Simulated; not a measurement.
# TiH+ (triplet): wB97M-V, B2PLYP over a scan of the distance Ti1–H2, def2-TZVPP

How well do these functionals follow the top wave-function level for TiH+ (triplet) over a scan of the distance Ti1–H2?

Program: an electronic-structure code, Gaussian basis. Level of theory: def2-TZVPP, all electrons in the functionals, frozen cores in the correlation of double hybrids and RPA. These are calculated values, not measurements.

To be run: wB97M-V, B2PLYP, at 1.323 Å; 1.522 Å; 1.694 Å; 1.899 Å; 2.086 Å; 2.290 Å; 2.746 Å; 3.188 Å; 3.760 Å; 4.484 Å; 5.793 Å (not every functional at every point).

48 further runs of the same task are left out: 30 for a known fault of the program, 18 that didn't finish. Runs told in other sessions of the task aren't counted.

**1. What is computed**

The geometry derives from a PBE0/def2-TZVP stationary point (not a proven minimum). One bond is set to the value named and the two fragments are kept rigid.

2 atoms, charge 1, spin multiplicity 3.

Atoms are counted from 1 here; the program's logs count them from 0.

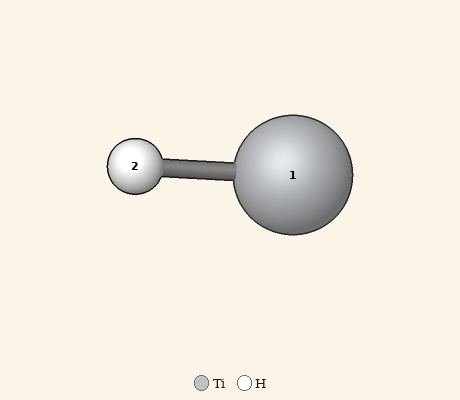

The geometry (titanium light grey, hydrogen white); atoms are numbered from 1 in the order of the file.

No dispersion term is added; wB97M-V holds VV10 nonlocal correlation.

The geometry shown and the zero of energy belong to the point 1.694 Å. The yardstick, FCI, and other wave-function levels (R restricted, U unrestricted, valence and pair active spaces) come from earlier runs.

**2. wB97M-V, 1.323 Å**

Contents of in.yaml:

```yaml
crystal:
  periodic: [false, false, false]
  atoms:
    - {symbol: Ti, position_ang: [0.000000, 0.000000, 0.000000]}
    - {symbol: H, position_ang: [0.000000, 0.000000, 1.323000]}
basis:
  gaussian: {orbitals: def2-TZVPP}
total_charge: 1
magnetization: {spin_polarized: true, initial_magnetization: 2}
hamiltonian: {xc: {name: wB97M-V}}
output: {forces: true, orbitals: {seedname: orbitals}}
```

The run is started by

```
dft run in.yaml --threads 1 --pin off --events-out ev --progress --plain --max-ram 2393MiB
```

Output (excerpt; [...] marks lines left out):

```text
Functional definition: wB97M-V
  name "wB97M-V"
  cite "Mardirossian & Head-Gordon, J. Chem. Phys. 144, 214110 (2016) doi:10.1063/1.4952647"
  cite "Becke, J. Chem. Phys. 107, 8554 (1997) doi:10.1063/1.475007"
  cite "Vydrov & Van Voorhis, J. Chem. Phys. 133, 244103 (2010) doi:10.1063/1.3521275"
  # Of w^i u^j: cxij and so on, Table III.
[...]
  gx(w, u) = 1 - cx + cx01*u + cx10*w
  gss(w, u) = css00 + css04*u^4 + css10*w + css20*w^2 + css43*w^4*u^3
  gos(w, u) = cos00 + cos10*w + (cos20 + cos21*u)*w^2 + (cos60 + cos61*u)*w^6
[...]
      + integral(e_c_pw_mod_opposite_spin*gos(b97_w_opposite, b97_u_opposite)) + vv10(b, c)
523 factors; their error is unknown
101 factors; integrals over basis functions are off by at most 1.6e-4 eV
[...]
mean field -23118.76844995 eV, -849.5990700715 hartree, gradient 8.6e-6 eV, S^2 2.006073; 8 other end points of the search recorded, 0 dependent functions left out
[...]
reference -23118.76849356 eV, -849.5990716744 hartree; 12, 10 occupied and 66, 68 virtual orbitals, 523 factors
Total energy: -23118.76849356 eV, -849.5990716744 hartree
Atom 0 at     0.000000     0.000000     0.000000 Å, force     0.000001     0.000000    -8.371266 eV/Å
Atom 1 at     0.000000     0.000000     1.323000 Å, force    -0.000001    -0.000000     8.371266 eV/Å
Dipole moment:     0.000000     0.000000    -0.559500 e Å
```

It took 50 s on 1 thread of Arm Neoverse V1, shared host; peak memory 0.27 GiB.

From the report: ⟨S²⟩ of the determinant 2.006 (pure triplet: 2.00).

**3. wB97M-V, 1.522 Å**

Contents of in.yaml:

```yaml
crystal:
  periodic: [false, false, false]
  atoms:
    - {symbol: Ti, position_ang: [0.000000, 0.000000, 0.000000]}
    - {symbol: H, position_ang: [0.000000, 0.000000, 1.522000]}
basis:
  gaussian: {orbitals: def2-TZVPP}
total_charge: 1
magnetization: {spin_polarized: true, initial_magnetization: 2}
hamiltonian: {xc: {name: wB97M-V}}
output: {orbitals: {seedname: orbitals}}
```

The command is unchanged.

Output (excerpt; [...] marks lines left out):

```text
Functional definition: wB97M-V
  name "wB97M-V"
  cite "Mardirossian & Head-Gordon, J. Chem. Phys. 144, 214110 (2016) doi:10.1063/1.4952647"
  cite "Becke, J. Chem. Phys. 107, 8554 (1997) doi:10.1063/1.475007"
  cite "Vydrov & Van Voorhis, J. Chem. Phys. 133, 244103 (2010) doi:10.1063/1.3521275"
  # Of w^i u^j: cxij and so on, Table III.
[...]
  gx(w, u) = 1 - cx + cx01*u + cx10*w
  gss(w, u) = css00 + css04*u^4 + css10*w + css20*w^2 + css43*w^4*u^3
  gos(w, u) = cos00 + cos10*w + (cos20 + cos21*u)*w^2 + (cos60 + cos61*u)*w^6
[...]
      + integral(e_c_pw_mod_opposite_spin*gos(b97_w_opposite, b97_u_opposite)) + vv10(b, c)
523 factors; their error is unknown
101 factors; integrals over basis functions are off by at most 1.6e-4 eV
[...]
mean field -23119.80508364 eV, -849.6371656569 hartree, gradient 7.8e-6 eV, S^2 2.008315; 6 other end points of the search recorded, 0 dependent functions left out
reference -23119.80512546 eV, -849.6371671937 hartree; 12, 10 occupied and 66, 68 virtual orbitals, 523 factors
Total energy: -23119.80512546 eV, -849.6371671937 hartree
```

It took 45 s on 1 thread of Arm Neoverse V1, shared host; peak memory 0.27 GiB.

From the report: ⟨S²⟩ of the determinant 2.008 (pure triplet: 2.00).

**4. wB97M-V, 1.694 Å**

Contents of in.yaml:

```yaml
crystal:
  periodic: [false, false, false]
  atoms:
    - {symbol: Ti, position_ang: [0.000000, 0.000000, 0.000000]}
    - {symbol: H, position_ang: [0.000000, 0.000000, 1.694400]}
basis:
  gaussian: {orbitals: def2-TZVPP}
total_charge: 1
magnetization: {spin_polarized: true, initial_magnetization: 2}
hamiltonian: {xc: {name: wB97M-V}}
output: {forces: true, orbitals: {seedname: orbitals}}
```

The command is unchanged.

Output (excerpt; [...] marks lines left out):

```text
Functional definition: wB97M-V
  name "wB97M-V"
  cite "Mardirossian & Head-Gordon, J. Chem. Phys. 144, 214110 (2016) doi:10.1063/1.4952647"
  cite "Becke, J. Chem. Phys. 107, 8554 (1997) doi:10.1063/1.475007"
  cite "Vydrov & Van Voorhis, J. Chem. Phys. 133, 244103 (2010) doi:10.1063/1.3521275"
  # Of w^i u^j: cxij and so on, Table III.
[...]
  gx(w, u) = 1 - cx + cx01*u + cx10*w
  gss(w, u) = css00 + css04*u^4 + css10*w + css20*w^2 + css43*w^4*u^3
  gos(w, u) = cos00 + cos10*w + (cos20 + cos21*u)*w^2 + (cos60 + cos61*u)*w^6
[...]
      + integral(e_c_pw_mod_opposite_spin*gos(b97_w_opposite, b97_u_opposite)) + vv10(b, c)
523 factors; their error is unknown
101 factors; integrals over basis functions are off by at most 1.7e-4 eV
[...]
mean field -23120.00823222 eV, -849.6446312296 hartree, gradient 9.0e-6 eV, S^2 2.011309; 6 other end points of the search recorded, 0 dependent functions left out
[...]
reference -23120.00827318 eV, -849.6446327349 hartree; 12, 10 occupied and 66, 68 virtual orbitals, 523 factors
Total energy: -23120.00827318 eV, -849.6446327349 hartree
Atom 0 at     0.000000     0.000000     0.000000 Å, force    -0.000001     0.000000     0.031937 eV/Å
Atom 1 at     0.000000     0.000000     1.694400 Å, force     0.000001    -0.000000    -0.031937 eV/Å
Dipole moment:    -0.000001    -0.000000    -0.746468 e Å
```

It took 42 s on 1 thread of Arm Neoverse V1, shared host; peak memory 0.27 GiB.

From the report: ⟨S²⟩ of the determinant 2.011 (pure triplet: 2.00).

**5. wB97M-V, 1.899 Å**

Contents of in.yaml:

```yaml
crystal:
  periodic: [false, false, false]
  atoms:
    - {symbol: Ti, position_ang: [0.000000, 0.000000, 0.000000]}
    - {symbol: H, position_ang: [0.000000, 0.000000, 1.899000]}
basis:
  gaussian: {orbitals: def2-TZVPP}
total_charge: 1
magnetization: {spin_polarized: true, initial_magnetization: 2}
hamiltonian: {xc: {name: wB97M-V}}
output: {orbitals: {seedname: orbitals}}
```

Same command.

Output (excerpt; [...] marks lines left out):

```text
Functional definition: wB97M-V
  name "wB97M-V"
  cite "Mardirossian & Head-Gordon, J. Chem. Phys. 144, 214110 (2016) doi:10.1063/1.4952647"
  cite "Becke, J. Chem. Phys. 107, 8554 (1997) doi:10.1063/1.475007"
  cite "Vydrov & Van Voorhis, J. Chem. Phys. 133, 244103 (2010) doi:10.1063/1.3521275"
  # Of w^i u^j: cxij and so on, Table III.
[...]
  gx(w, u) = 1 - cx + cx01*u + cx10*w
  gss(w, u) = css00 + css04*u^4 + css10*w + css20*w^2 + css43*w^4*u^3
  gos(w, u) = cos00 + cos10*w + (cos20 + cos21*u)*w^2 + (cos60 + cos61*u)*w^6
[...]
      + integral(e_c_pw_mod_opposite_spin*gos(b97_w_opposite, b97_u_opposite)) + vv10(b, c)
523 factors; their error is unknown
101 factors; integrals over basis functions are off by at most 1.7e-4 eV
[...]
mean field -23119.81246944 eV, -849.6374370803 hartree, gradient 7.0e-6 eV, S^2 2.017964; 6 other end points of the search recorded, 0 dependent functions left out
reference -23119.81251098 eV, -849.6374386068 hartree; 12, 10 occupied and 66, 68 virtual orbitals, 523 factors
Total energy: -23119.81251098 eV, -849.6374386068 hartree
```

Wall time 50 s (1 thread of Arm Neoverse V1, shared host); peak memory 0.27 GiB.

From the report: ⟨S²⟩ of the determinant 2.018 (pure triplet: 2.00).

From 1.694 Å: +18.9 kJ/mol.

**6. wB97M-V, 2.086 Å**

Changes to in.yaml since step 5:

```diff
@@ -4,3 +4,3 @@
     - {symbol: Ti, position_ang: [0.000000, 0.000000, 0.000000]}
-    - {symbol: H, position_ang: [0.000000, 0.000000, 1.899000]}
+    - {symbol: H, position_ang: [0.000000, 0.000000, 2.086000]}
 basis:
```

The command is unchanged.

Output (excerpt; [...] marks lines left out):

```text
Functional definition: wB97M-V
  name "wB97M-V"
  cite "Mardirossian & Head-Gordon, J. Chem. Phys. 144, 214110 (2016) doi:10.1063/1.4952647"
  cite "Becke, J. Chem. Phys. 107, 8554 (1997) doi:10.1063/1.475007"
  cite "Vydrov & Van Voorhis, J. Chem. Phys. 133, 244103 (2010) doi:10.1063/1.3521275"
  # Of w^i u^j: cxij and so on, Table III.
[...]
  gx(w, u) = 1 - cx + cx01*u + cx10*w
  gss(w, u) = css00 + css04*u^4 + css10*w + css20*w^2 + css43*w^4*u^3
  gos(w, u) = cos00 + cos10*w + (cos20 + cos21*u)*w^2 + (cos60 + cos61*u)*w^6
[...]
      + integral(e_c_pw_mod_opposite_spin*gos(b97_w_opposite, b97_u_opposite)) + vv10(b, c)
523 factors; their error is unknown
101 factors; integrals over basis functions are off by at most 1.7e-4 eV
[...]
mean field -23119.42715477 eV, -849.6232770273 hartree, gradient 5.7e-6 eV, S^2 2.032537; 8 other end points of the search recorded, 0 dependent functions left out
reference -23119.42719881 eV, -849.6232786456 hartree; 12, 10 occupied and 66, 68 virtual orbitals, 523 factors
Total energy: -23119.42719881 eV, -849.6232786456 hartree
```

It took 48 s on 1 thread of Arm Neoverse V1, shared host; peak memory 0.26 GiB.

From the report: ⟨S²⟩ of the determinant 2.033 (pure triplet: 2.00).

From 1.694 Å: +56.1 kJ/mol.

**7. wB97M-V, 2.290 Å**

Changes to in.yaml since step 6:

```diff
@@ -4,3 +4,3 @@
     - {symbol: Ti, position_ang: [0.000000, 0.000000, 0.000000]}
-    - {symbol: H, position_ang: [0.000000, 0.000000, 2.086000]}
+    - {symbol: H, position_ang: [0.000000, 0.000000, 2.290000]}
 basis:
```

Launched as before.

Output (excerpt; [...] marks lines left out):

```text
Functional definition: wB97M-V
  name "wB97M-V"
  cite "Mardirossian & Head-Gordon, J. Chem. Phys. 144, 214110 (2016) doi:10.1063/1.4952647"
  cite "Becke, J. Chem. Phys. 107, 8554 (1997) doi:10.1063/1.475007"
  cite "Vydrov & Van Voorhis, J. Chem. Phys. 133, 244103 (2010) doi:10.1063/1.3521275"
  # Of w^i u^j: cxij and so on, Table III.
[...]
  gx(w, u) = 1 - cx + cx01*u + cx10*w
  gss(w, u) = css00 + css04*u^4 + css10*w + css20*w^2 + css43*w^4*u^3
  gos(w, u) = cos00 + cos10*w + (cos20 + cos21*u)*w^2 + (cos60 + cos61*u)*w^6
[...]
      + integral(e_c_pw_mod_opposite_spin*gos(b97_w_opposite, b97_u_opposite)) + vv10(b, c)
523 factors; their error is unknown
101 factors; integrals over basis functions are off by at most 1.7e-4 eV
[...]
mean field -23118.92257367 eV, -849.6047340139 hartree, gradient 7.3e-6 eV, S^2 2.090914; 8 other end points of the search recorded, 0 dependent functions left out
reference -23118.92262135 eV, -849.6047357659 hartree; 12, 10 occupied and 66, 68 virtual orbitals, 523 factors
Total energy: -23118.92262135 eV, -849.6047357659 hartree
```

It took 51 s on 1 thread of Arm Neoverse V1, shared host; peak memory 0.27 GiB.

From the report: ⟨S²⟩ of the determinant 2.091 (pure triplet: 2.00).

From 1.694 Å: +104.7 kJ/mol.

**8. wB97M-V, 2.746 Å**

Changes to in.yaml since step 7:

```diff
@@ -4,3 +4,3 @@
     - {symbol: Ti, position_ang: [0.000000, 0.000000, 0.000000]}
-    - {symbol: H, position_ang: [0.000000, 0.000000, 2.290000]}
+    - {symbol: H, position_ang: [0.000000, 0.000000, 2.746000]}
 basis:
```

Launched as before.

Output (excerpt; [...] marks lines left out):

```text
Functional definition: wB97M-V
  name "wB97M-V"
  cite "Mardirossian & Head-Gordon, J. Chem. Phys. 144, 214110 (2016) doi:10.1063/1.4952647"
  cite "Becke, J. Chem. Phys. 107, 8554 (1997) doi:10.1063/1.475007"
  cite "Vydrov & Van Voorhis, J. Chem. Phys. 133, 244103 (2010) doi:10.1063/1.3521275"
  # Of w^i u^j: cxij and so on, Table III.
[...]
  gx(w, u) = 1 - cx + cx01*u + cx10*w
  gss(w, u) = css00 + css04*u^4 + css10*w + css20*w^2 + css43*w^4*u^3
  gos(w, u) = cos00 + cos10*w + (cos20 + cos21*u)*w^2 + (cos60 + cos61*u)*w^6
[...]
      + integral(e_c_pw_mod_opposite_spin*gos(b97_w_opposite, b97_u_opposite)) + vv10(b, c)
523 factors; their error is unknown
100 factors; integrals over basis functions are off by at most 1.7e-4 eV
[...]
mean field -23118.04591378 eV, -849.5725173571 hartree, gradient 2.8e-6 eV, S^2 2.637869; 14 other end points of the search recorded, 0 dependent functions left out
reference -23118.04596217 eV, -849.5725191353 hartree; 12, 10 occupied and 66, 68 virtual orbitals, 523 factors
Total energy: -23118.04596217 eV, -849.5725191353 hartree
```

Run time: 1.7 min. Hardware: 1 thread of Arm Neoverse V1, shared host; peak memory 0.26 GiB.

From the report: ⟨S²⟩ of the determinant 2.638 (pure triplet: 2.00). The determinant of wB97M-V (⟨S²⟩ 2.64) is far from a pure spin state, so its energy mixes those of several spin states; that is harmless only where they are near-degenerate.

From 1.694 Å: +189.3 kJ/mol.

**9. wB97M-V, 3.188 Å**

Contents of in.yaml:

```yaml
crystal:
  periodic: [false, false, false]
  atoms:
    - {symbol: Ti, position_ang: [0.000000, 0.000000, 0.000000]}
    - {symbol: H, position_ang: [0.000000, 0.000000, 3.188000]}
basis:
  gaussian: {orbitals: def2-TZVPP}
total_charge: 1
magnetization: {spin_polarized: true, initial_magnetization: 2}
hamiltonian: {xc: {name: wB97M-V}}
output: {forces: true, orbitals: {seedname: orbitals}}
```

Launched as before.

Output (excerpt; [...] marks lines left out):

```text
Functional definition: wB97M-V
  name "wB97M-V"
  cite "Mardirossian & Head-Gordon, J. Chem. Phys. 144, 214110 (2016) doi:10.1063/1.4952647"
  cite "Becke, J. Chem. Phys. 107, 8554 (1997) doi:10.1063/1.475007"
  cite "Vydrov & Van Voorhis, J. Chem. Phys. 133, 244103 (2010) doi:10.1063/1.3521275"
  # Of w^i u^j: cxij and so on, Table III.
[...]
  gx(w, u) = 1 - cx + cx01*u + cx10*w
  gss(w, u) = css00 + css04*u^4 + css10*w + css20*w^2 + css43*w^4*u^3
  gos(w, u) = cos00 + cos10*w + (cos20 + cos21*u)*w^2 + (cos60 + cos61*u)*w^6
[...]
      + integral(e_c_pw_mod_opposite_spin*gos(b97_w_opposite, b97_u_opposite)) + vv10(b, c)
523 factors; their error is unknown
100 factors; integrals over basis functions are off by at most 1.8e-4 eV
[...]
mean field -23117.72332576 eV, -849.5606624660 hartree, gradient 4.6e-6 eV, S^2 2.897058; 23 other end points of the search recorded, 0 dependent functions left out
[...]
reference -23117.72337389 eV, -849.5606642347 hartree; 12, 10 occupied and 66, 68 virtual orbitals, 523 factors
Total energy: -23117.72337389 eV, -849.5606642347 hartree
Atom 0 at     0.000000     0.000000     0.000000 Å, force    -0.000000    -0.000000     0.390658 eV/Å
Atom 1 at     0.000000     0.000000     3.188000 Å, force     0.000000     0.000000    -0.390658 eV/Å
Dipole moment:    -0.000000    -0.000002    -0.136030 e Å
```

Wall time 5.2 min (1 thread of Arm Neoverse V1, shared host); peak memory 0.28 GiB.

From the report: ⟨S²⟩ of the determinant 2.897 (pure triplet: 2.00). The determinant of wB97M-V (⟨S²⟩ 2.90) is far from a pure spin state, so its energy mixes those of several spin states; that is harmless only where they are near-degenerate.

From 1.694 Å: +220.5 kJ/mol.

**10. wB97M-V, 3.760 Å**

Changes to in.yaml since step 9:

```diff
@@ -4,3 +4,3 @@
     - {symbol: Ti, position_ang: [0.000000, 0.000000, 0.000000]}
-    - {symbol: H, position_ang: [0.000000, 0.000000, 3.188000]}
+    - {symbol: H, position_ang: [0.000000, 0.000000, 3.760000]}
 basis:
```

Launched as before.

Output:

```text
Functional definition: wB97M-V
  name "wB97M-V"
  cite "Mardirossian & Head-Gordon, J. Chem. Phys. 144, 214110 (2016) doi:10.1063/1.4952647"
  cite "Becke, J. Chem. Phys. 107, 8554 (1997) doi:10.1063/1.475007"
  cite "Vydrov & Van Voorhis, J. Chem. Phys. 133, 244103 (2010) doi:10.1063/1.3521275"
  # Of w^i u^j: cxij and so on, Table III.
  parameter omega = 0.3/bohr
  parameter cx = 0.15
  parameter cx01 = 1.007
  parameter cx10 = 0.259
  parameter css00 = 0.443
  parameter css04 = -1.437
  parameter css10 = -4.535
  parameter css20 = -3.390
  parameter css43 = 4.278
  parameter cos00 = 1.000
  parameter cos10 = 1.358
  parameter cos20 = 2.924
  parameter cos21 = -8.812
  parameter cos60 = -1.390
  parameter cos61 = 9.142
  parameter b = 6.0
  parameter c = 0.01
  gx(w, u) = 1 - cx + cx01*u + cx10*w
  gss(w, u) = css00 + css04*u^4 + css10*w + css20*w^2 + css43*w^4*u^3
  gos(w, u) = cos00 + cos10*w + (cos20 + cos21*u)*w^2 + (cos60 + cos61*u)*w^6
  exchange = spin_sum(e_x_unif_sr(omega)*gx(b97_w, b97_u_x)) + cx*exact_x_sr(omega) + exact_x_lr(omega)
  correlation = spin_sum(e_c_pw_mod_same_spin*gss(b97_w, b97_u_same))
      + integral(e_c_pw_mod_opposite_spin*gos(b97_w_opposite, b97_u_opposite)) + vv10(b, c)
523 factors; their error is unknown
101 factors; integrals over basis functions are off by at most 1.8e-4 eV
mean field evaluation 1: about -23102.7752 eV, gradient 4.5e1 eV
mean field evaluation 2: about -23084.0784 eV, gradient 7.1e1 eV
mean field evaluation 4: about -23114.8502 eV, gradient 7.3e0 eV
mean field evaluation 8: about -23116.0446 eV, gradient 1.1e0 eV
mean field evaluation 16: about -23116.1661 eV, gradient 5.6e0 eV
mean field evaluation 32: about -23116.5941 eV, gradient 4.0e-1 eV
mean field evaluation 64: about -23117.0011 eV, gradient 1.9e-5 eV
mean field evaluation 96: about -23116.8592 eV, gradient 9.9e0 eV
mean field evaluation 128: about -23117.5779 eV, gradient 1.8e0 eV
mean field evaluation 160: about -23117.3865 eV, gradient 3.2e-2 eV
mean field evaluation 192: about -23116.9644 eV, gradient 8.4e-1 eV
Error: SIGTERM received: run cancelled behind 215 evaluations of the mean field
```

It took 10 min on 1 thread of Arm Neoverse V1, shared host.

The run was cut at its time limit; it gives no energy for the table.

**11. B2PLYP, 1.323 Å**

Contents of in.yaml:

```yaml
crystal:
  periodic: [false, false, false]
  atoms:
    - {symbol: Ti, position_ang: [0.000000, 0.000000, 0.000000]}
    - {symbol: H, position_ang: [0.000000, 0.000000, 1.323000]}
basis:
  gaussian: {orbitals: def2-TZVPP}
total_charge: 1
magnetization: {spin_polarized: true, initial_magnetization: 2}
hamiltonian: {xc: {name: B2PLYP}}
correlation: {electrons: outside_noble_gas}
```

Same command.

Output (excerpt; [...] marks lines left out):

```text
Functional definition: B2PLYP
  name "B2PLYP"
  cite "Grimme, J. Chem. Phys. 124, 034108 (2006) doi:10.1063/1.2148954"
  cite "Becke, Phys. Rev. A 38, 3098 (1988) doi:10.1103/PhysRevA.38.3098"
  cite "Lee, Yang & Parr, Phys. Rev. B 37, 785 (1988) doi:10.1103/PhysRevB.37.785"
[...]
512 factors; integrals over basis functions are off by at most 1.2e-3 eV
[...]
mean field -23113.00156742 eV, -849.3871410475 hartree, gradient 2.6e-6 eV, S^2 2.005456; 8 other end points of the search recorded, 0 dependent functions left out
9 core orbitals not correlated: weight in the atoms' cores, before any rotation towards them, 0.997 or more for the frozen orbitals, at most 0.002 for the correlated occupied ones
reference -23113.00168124 eV, -849.3871452302 hartree; 3, 1 occupied and 66, 68 virtual orbitals, 512 factors
second order -1.86930689 eV of doubles, -0.00000000 eV of singles
Total energy: -23113.50639410 eV, -849.4056930857 hartree
```

Run time: 16 s. Hardware: 1 thread of Arm Neoverse V1, shared host.

From the report: ⟨S²⟩ of the determinant 2.005 (pure triplet: 2.00).

**12. B2PLYP, 1.522 Å**

Changes to in.yaml since step 11:

```diff
@@ -4,3 +4,3 @@
     - {symbol: Ti, position_ang: [0.000000, 0.000000, 0.000000]}
-    - {symbol: H, position_ang: [0.000000, 0.000000, 1.323000]}
+    - {symbol: H, position_ang: [0.000000, 0.000000, 1.522000]}
 basis:
```

Same command.

Output (excerpt; [...] marks lines left out):

```text
Functional definition: B2PLYP
  name "B2PLYP"
  cite "Grimme, J. Chem. Phys. 124, 034108 (2006) doi:10.1063/1.2148954"
  cite "Becke, Phys. Rev. A 38, 3098 (1988) doi:10.1103/PhysRevA.38.3098"
  cite "Lee, Yang & Parr, Phys. Rev. B 37, 785 (1988) doi:10.1103/PhysRevB.37.785"
[...]
514 factors; integrals over basis functions are off by at most 5.3e-4 eV
[...]
mean field -23114.13419324 eV, -849.4287642786 hartree, gradient 3.1e-6 eV, S^2 2.006799; 8 other end points of the search recorded, 0 dependent functions left out
9 core orbitals not correlated: weight in the atoms' cores, before any rotation towards them, 0.999 or more for the frozen orbitals, at most 0.001 for the correlated occupied ones
reference -23114.13430654 eV, -849.4287684425 hartree; 3, 1 occupied and 66, 68 virtual orbitals, 514 factors
second order -1.72636144 eV of doubles, -0.00000000 eV of singles
Total energy: -23114.60042413 eV, -849.4458979479 hartree
```

Wall time 17 s (1 thread of Arm Neoverse V1, shared host).

From the report: ⟨S²⟩ of the determinant 2.007 (pure triplet: 2.00).

(Part 1 of 2 ends here.)
